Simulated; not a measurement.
# CH₇NOSi₂: single points with varied inputs, part 2 of 2

Gaussian basis; the settings change from run to run.

## 6. PBE-QIDH/6-31G

Set apart from the defaults: multiplicity 3, a point charge of -1.00 e beside it, high accuracy.

in.yaml

```yaml
crystal:
  periodic: [false, false, false]
  atoms:
    - {symbol: N, position_ang: [-0.572864, -0.131134, 2.318411]}
    - {symbol: Si, position_ang: [-0.808967, -0.458766, 0.649752]}
    - {symbol: C, position_ang: [0.069794, 0.651163, -0.568097]}
    - {symbol: O, position_ang: [1.565076, 0.513340, -0.527317]}
    - {symbol: Si, position_ang: [0.980781, 0.012858, -1.996640]}
    - {symbol: H, position_ang: [0.341814, -0.261023, 2.721268]}
    - {symbol: H, position_ang: [-1.044148, 0.648532, 2.748200]}
    - {symbol: H, position_ang: [-2.265980, -0.338892, 0.372418]}
    - {symbol: H, position_ang: [-0.315540, -1.836439, 0.388343]}
    - {symbol: H, position_ang: [-0.227033, 1.701637, -0.611763]}
    - {symbol: H, position_ang: [1.063278, -1.430875, -2.302647]}
    - {symbol: H, position_ang: [1.290990, 0.874300, -3.158028]}
basis:
  gaussian: {orbitals: 6-31G, point_charges: [{charge: -1.00, position_ang: [6.360, 0.216, 0.726]}]}
magnetization: {spin_polarized: true, initial_magnetization: 2}
hamiltonian: {xc: {name: PBE-QIDH}}
accuracy: high
output: {forces: true}
```

On the command line:

```
dft run in.yaml --threads 4 --pin off --events-out ev --progress --plain --max-ram 10444MiB
```

The program printed, shortened:

```text
Functional definition: PBE-QIDH
  name "PBE-QIDH"
  cite "Brémond, Sancho-García, Pérez-Jiménez & Adamo, J. Chem. Phys. 141, 031101 (2014) doi:10.1063/1.4890314"
  cite "Perdew, Burke & Ernzerhof, Phys. Rev. Lett. 77, 3865 (1996) doi:10.1103/PhysRevLett.77.3865"
[...]
1767 factors; integrals over basis functions are off by at most 3.9e-9 eV
[...]
mean field -20406.17498663 eV, -749.9130989563 hartree, gradient 6.5e-8 eV, S^2 2.022675; 2 other end points of the search recorded, 0 dependent functions left out
13 core orbitals not correlated: weight in the atoms' cores, before any rotation towards them, 1.000 or more for the frozen orbitals, at most 0.000 for the correlated occupied ones
reference -20406.17498798 eV, -749.9130990061 hartree; 16, 14 occupied and 38, 40 virtual orbitals, 1767 factors
second order -13.36872727 eV of doubles, -0.00000000 eV of singles
[...]
Atom 2 at     0.069794     0.651163    -0.568097 Å, force    -0.450831     3.363382     5.561865 eV/Å
Atom 3 at     1.565076     0.513340    -0.527317 Å, force    -0.098891     1.906666     4.063824 eV/Å
Atom 4 at     0.980781     0.012858    -1.996640 Å, force     0.686691    -4.313791   -10.405753 eV/Å
Atom 5 at     0.341814    -0.261023     2.721268 Å, force     0.013819    -0.284178     0.126035 eV/Å
Atom 6 at    -1.044148     0.648532     2.748200 Å, force    -0.161001    -0.124875     0.128371 eV/Å
Atom 7 at    -2.265980    -0.338892     0.372418 Å, force    -0.188498     0.072136    -0.019722 eV/Å
Atom 8 at    -0.315540    -1.836439     0.388343 Å, force     0.037520    -0.083234    -0.051061 eV/Å
Atom 9 at    -0.227033     1.701637    -0.611763 Å, force    -0.024363    -0.122249    -0.114194 eV/Å
Atom 10 at     1.063278    -1.430875    -2.302647 Å, force     0.210137    -0.137094     0.391224 eV/Å
Atom 11 at     1.290990     0.874300    -3.158028 Å, force     0.325031     0.295206     0.185298 eV/Å
Dipole moment:    -0.116393     0.345974     0.604351 e Å
```

It took 86 s on 4 threads, shared host.

Largest force 11.285 eV/Å, dipole 3.39 D, ⟨S²⟩ 2.023.

## 7. PBE0/6-31G*

Set apart from the defaults: finite nuclei.

in.yaml, as its differences from that of step 6:

```diff
@@ -16,6 +16,4 @@
 basis:
-  gaussian: {orbitals: 6-31G, point_charges: [{charge: -1.00, position_ang: [6.360, 0.216, 0.726]}]}
-magnetization: {spin_polarized: true, initial_magnetization: 2}
-hamiltonian: {xc: {name: PBE-QIDH}}
-accuracy: high
+  gaussian: {orbitals: "6-31G*", nuclear_model: gaussian}
+hamiltonian: {xc: {name: PBE0}}
 output: {forces: true}
```

Same command.

The program printed, shortened:

```text
Functional definition: PBE0
  name "PBE0"
  cite "Adamo & Barone, J. Chem. Phys. 110, 6158 (1999) doi:10.1063/1.478522"
  cite "Perdew, Burke & Ernzerhof, Phys. Rev. Lett. 77, 3865 (1996) doi:10.1103/PhysRevLett.77.3865"
  parent pbe
[...]
961 factors; integrals over basis functions are off by at most 1.1e-3 eV
[...]
mean field -20430.07842366 eV, -750.7915340651 hartree, gradient 4.1e-5 eV, S^2 0.000000; 0 other end points of the search recorded, 0 dependent functions left out
[...]
reference -20430.07845389 eV, -750.7915351759 hartree; 28, 28 occupied and 69, 69 virtual orbitals, 961 factors
Total energy: -20430.07845389 eV, -750.7915351759 hartree
Atom 0 at    -0.572864    -0.131134     2.318411 Å, force    -0.088161    -0.067495     0.233564 eV/Å
Atom 1 at    -0.808967    -0.458766     0.649752 Å, force    -0.008083    -0.110366    -0.164775 eV/Å
Atom 2 at     0.069794     0.651163    -0.568097 Å, force    -0.008306     0.133576     0.069760 eV/Å
Atom 3 at     1.565076     0.513340    -0.527317 Å, force     0.122805     0.175072     0.476059 eV/Å
Atom 4 at     0.980781     0.012858    -1.996640 Å, force     0.005988    -0.242309    -0.606869 eV/Å
Atom 5 at     0.341814    -0.261023     2.721268 Å, force     0.148678    -0.027041     0.052900 eV/Å
Atom 6 at    -1.044148     0.648532     2.748200 Å, force    -0.069177     0.135724     0.062768 eV/Å
Atom 7 at    -2.265980    -0.338892     0.372418 Å, force    -0.077842    -0.005159     0.000169 eV/Å
Atom 8 at    -0.315540    -1.836439     0.388343 Å, force     0.009130    -0.050238    -0.008403 eV/Å
Atom 9 at    -0.227033     1.701637    -0.611763 Å, force    -0.010506     0.090439    -0.003879 eV/Å
Atom 10 at     1.063278    -1.430875    -2.302647 Å, force    -0.019215    -0.069344    -0.037788 eV/Å
Atom 11 at     1.290990     0.874300    -3.158028 Å, force    -0.005312     0.037140    -0.073507 eV/Å
Dipole moment:    -0.092109     0.178315    -0.123818 e Å
```

Run time: 9.6 s. Hardware: 4 threads, shared host.

Largest force 0.653 eV/Å, dipole 1.13 D.

## 8. B3LYP5/cc-pVDZ

in.yaml, as its differences from that of step 7:

```diff
@@ -16,4 +16,3 @@
 basis:
-  gaussian: {orbitals: "6-31G*", nuclear_model: gaussian}
-hamiltonian: {xc: {name: PBE0}}
-output: {forces: true}
+  gaussian: {orbitals: cc-pVDZ}
+hamiltonian: {xc: {name: B3LYP5}}
```

Same command.

The program printed, shortened:

```text
Functional definition: B3LYP5
  name "B3LYP5"
  cite "Stephens, Devlin, Chabalowski & Frisch, J. Phys. Chem. 98, 11623 (1994) doi:10.1021/j100096a001"
  cite "Becke, Phys. Rev. A 38, 3098 (1988) doi:10.1103/PhysRevA.38.3098"
  cite "Lee, Yang & Parr, Phys. Rev. B 37, 785 (1988) doi:10.1103/PhysRevB.37.785"
  cite "Vosko, Wilk & Nusair, Can. J. Phys. 58, 1200 (1980) doi:10.1139/p80-159"
[...]
1062 factors; integrals over basis functions are off by at most 1.3e-3 eV
[...]
mean field -20438.18568820 eV, -751.0894705416 hartree, gradient 2.6e-5 eV, S^2 0.000000; 0 other end points of the search recorded, 0 dependent functions left out
reference -20438.18597862 eV, -751.0894812141 hartree; 28, 28 occupied and 85, 85 virtual orbitals, 1062 factors
Total energy: -20438.18597862 eV, -751.0894812141 hartree
```

It took 8.5 s on 4 threads, shared host.

## 9. revPBE0/cc-pVTZ

This run has unrestricted orbitals, D4 dispersion, high accuracy, the search for lower states set to off.

in.yaml, as its differences from that of step 8:

```diff
@@ -16,3 +16,6 @@
 basis:
-  gaussian: {orbitals: cc-pVDZ}
-hamiltonian: {xc: {name: B3LYP5}}
+  gaussian: {orbitals: cc-pVTZ}
+magnetization: {spin_polarized: true, initial_magnetization: 0}
+hamiltonian: {xc: {name: revPBE0}, dispersion: d4}
+accuracy: high
+scf: {lower_state_search: off}
```

Launched as before.

The program printed, shortened:

```text
Functional definition: revPBE0
  name "revPBE0"
  cite "Zhang & Yang, Phys. Rev. Lett. 80, 890 (1998) doi:10.1103/PhysRevLett.80.890"
  cite "Adamo & Barone, J. Chem. Phys. 110, 6158 (1999) doi:10.1063/1.478522"
  cite "Perdew, Burke & Ernzerhof, Phys. Rev. Lett. 77, 3865 (1996) doi:10.1103/PhysRevLett.77.3865"
[...]
4612 factors; integrals over basis functions are off by at most 9.7e-9 eV
[...]
mean field -20440.51966979 eV, -751.1752427830 hartree, gradient 3.8e-8 eV, S^2 0.000000; 0 other end points of the search recorded, 0 dependent functions left out
reference -20440.51967419 eV, -751.1752429445 hartree; 28, 28 occupied and 228, 228 virtual orbitals, 4612 factors
Total energy: -20441.15523145 eV, -751.1985992433 hartree
Checks for a lower state left out: stability, starts, cluster_reference, orbital_swaps, neighbouring_geometries, increment
```

Wall time 70 s (4 threads, shared host); peak memory 1.9 GiB.

⟨S²⟩ 0.000.

## 10. PBEsol/def2-TZVP

Options: D4 dispersion.

in.yaml, as its differences from that of step 9:

```diff
@@ -16,6 +16,4 @@
 basis:
-  gaussian: {orbitals: cc-pVTZ}
-magnetization: {spin_polarized: true, initial_magnetization: 0}
-hamiltonian: {xc: {name: revPBE0}, dispersion: d4}
-accuracy: high
-scf: {lower_state_search: off}
+  gaussian: {orbitals: def2-TZVP}
+hamiltonian: {xc: {name: PBEsol}, dispersion: d4}
+output: {forces: true}
```

Launched as before.

The program printed, shortened:

```text
Functional definition: PBEsol
  name "PBEsol"
  cite "Perdew et al., Phys. Rev. Lett. 100, 136406 (2008) doi:10.1103/PhysRevLett.100.136406"
  cite "Perdew, Burke & Ernzerhof, Phys. Rev. Lett. 77, 3865 (1996) doi:10.1103/PhysRevLett.77.3865"
  parent pbesol
[...]
1298 factors; their error is unknown
[...]
mean field -20385.59319249 eV, -749.1567319728 hartree, gradient 5.6e-5 eV, S^2 0.000000; 0 other end points of the search recorded, 0 dependent functions left out
[...]
reference -20385.59324098 eV, -749.1567337545 hartree; 28, 28 occupied and 181, 181 virtual orbitals, 1298 factors
Total energy: -20385.68695916 eV, -749.1601778343 hartree
Atom 0 at    -0.572864    -0.131134     2.318411 Å, force    -0.177568    -0.261717    -0.190424 eV/Å
Atom 1 at    -0.808967    -0.458766     0.649752 Å, force     0.072492     0.089683    -0.081461 eV/Å
Atom 2 at     0.069794     0.651163    -0.568097 Å, force    -0.092098    -0.185972     0.158857 eV/Å
Atom 3 at     1.565076     0.513340    -0.527317 Å, force     0.311003     0.117807     0.396706 eV/Å
Atom 4 at     0.980781     0.012858    -1.996640 Å, force    -0.122519    -0.150147    -0.365043 eV/Å
Atom 5 at     0.341814    -0.261023     2.721268 Å, force     0.437306    -0.078862     0.186831 eV/Å
Atom 6 at    -1.044148     0.648532     2.748200 Å, force    -0.240532     0.368318     0.199586 eV/Å
Atom 7 at    -2.265980    -0.338892     0.372418 Å, force    -0.212523     0.022069    -0.034029 eV/Å
Atom 8 at    -0.315540    -1.836439     0.388343 Å, force     0.084350    -0.198312    -0.037012 eV/Å
Atom 9 at    -0.227033     1.701637    -0.611763 Å, force    -0.115341     0.357252    -0.036036 eV/Å
Atom 10 at     1.063278    -1.430875    -2.302647 Å, force     0.006432    -0.239205    -0.027322 eV/Å
Atom 11 at     1.290990     0.874300    -3.158028 Å, force     0.048999     0.159088    -0.170653 eV/Å
Dipole moment:    -0.062803     0.164491    -0.085546 e Å
```

Run time: 12 s. Hardware: 4 threads, shared host.

Largest force 0.518 eV/Å, dipole 0.94 D.

## 11. The runs in one table

| level | charge | multiplicity | geometry | functions | energy (eV) | time |
| --- | --- | --- | --- | --- | --- | --- |
| wB97/6-31G | 1 | 2 | relaxed | 67 | -20427.090 | 68 s |
| rPW86-PBE/6-31G | 0 | 1 | relaxed | 67 | -20463.726 | 14 s |
| B97M-V/cc-pVDZ | 1 | 2 | shaken | 113 | -20429.136 | 51 s |
| revPBE0/cc-pVDZ | 0 | 1 | relaxed | 113 | -20438.343 | 7 s |
| PBE-QIDH/6-31G | 0 | 3 | relaxed, point charge | 67 | -20410.631 | 86 s |
| PBE0/6-31G* | 0 | 1 | relaxed | 97 | -20430.078 | 9.6 s |
| B3LYP5/cc-pVDZ | 0 | 1 | relaxed | 113 | -20438.186 | 8.5 s |
| revPBE0/cc-pVTZ | 0 | 1 | relaxed | 256 | -20441.155 | 70 s |
| PBEsol/def2-TZVP | 0 | 1 | relaxed | 209 | -20385.687 | 12 s |

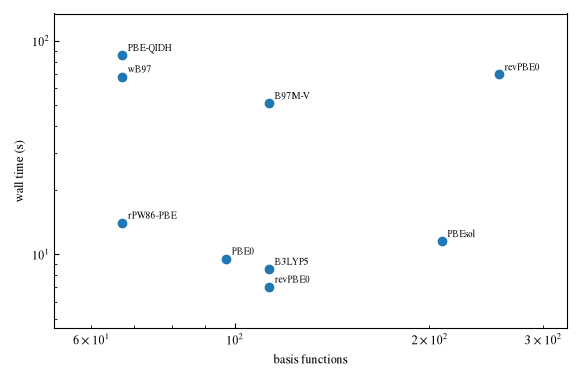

Wall time against the number of basis functions (shared host).

## 12. Results

What follows sums up all 2 parts.

```
                                         quantity                 value
                                             runs                     9
                                         quickest  revPBE0/cc-pVDZ, 7 s
                                          slowest  PBE-QIDH/6-31G, 86 s
spread of total energies, same state and geometry               78.0 eV
                  dipole, same state and geometry        0.94 to 1.38 D
```

**Reading.** PBE-QIDH/6-31G took 12 times as long as revPBE0/cc-pVDZ. The jobs differ in tasks and options as well as level. Total energies at one charge and spin differ by 78 eV between levels, so only differences within one level mean anything. At the PBE0-D4/def2-TZVP geometry and in the same state, runs without warnings or point charges leave forces up to 4.90 eV/Å (rPW86-PBE/6-31G). At that geometry and state the dipole changes by 47 % between the lowest and highest value.
